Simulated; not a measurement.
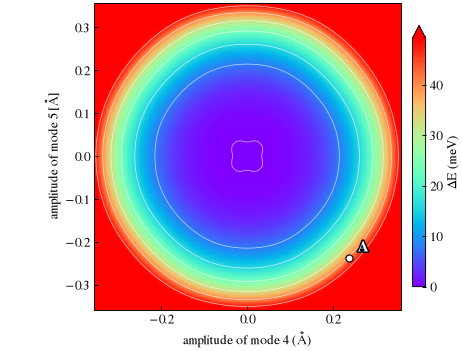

Al2O3 (P-6m2, No. 187; 5 atoms in the cell). 
- The energy is mapped over two normal modes frozen in (zone-centre modes of the 5-atom cell of this scan).
- First axis: amplitude of mode 4 (15 cm⁻¹), largest displacement. Second axis: amplitude of mode 5 (15 cm⁻¹), largest displacement.
- Nothing is relaxed (the cell and all other modes fixed).
- The scan uses a 7 × 7 grid; 16 points were computed and 33 follow by symmetry.
- Points are written as (first, second).
- Energies: meV per cell, counted from the lowest grid point.
- These are results of DFT LDA+D3(BJ), scalar-relativistic, plane waves, PAW, not measurements. Settings: cutoff 520 eV, k-mesh 9×9×4 in the order of the run's cell vectors, gaussian smearing 0.05 eV, no spin polarisation.

In the figure: a smooth colour map with a few white contour lines, one colour for all values above the top of the scale, the point A. Between grid points the surface is interpolated.

Is A at rest? If not, where is it pushed?

Answer. A, at (0.239 Å, −0.239 Å), is not a stationary point. The computed force is 330 meV for each Å towards smaller values of the first coordinate and 320 meV for each Å towards larger values of the second coordinate.

Cost: the run behind this (5 atoms in its input) took 6.6 min of wall time on one thread of Arm Neoverse N1. The command was `dft run input.yaml --threads 1 --pin off --max-ram 2048MiB --backend cpu --events-out ev --progress --plain --runs-dir out`. The host was shared, so the time is rough. The program was a development build.
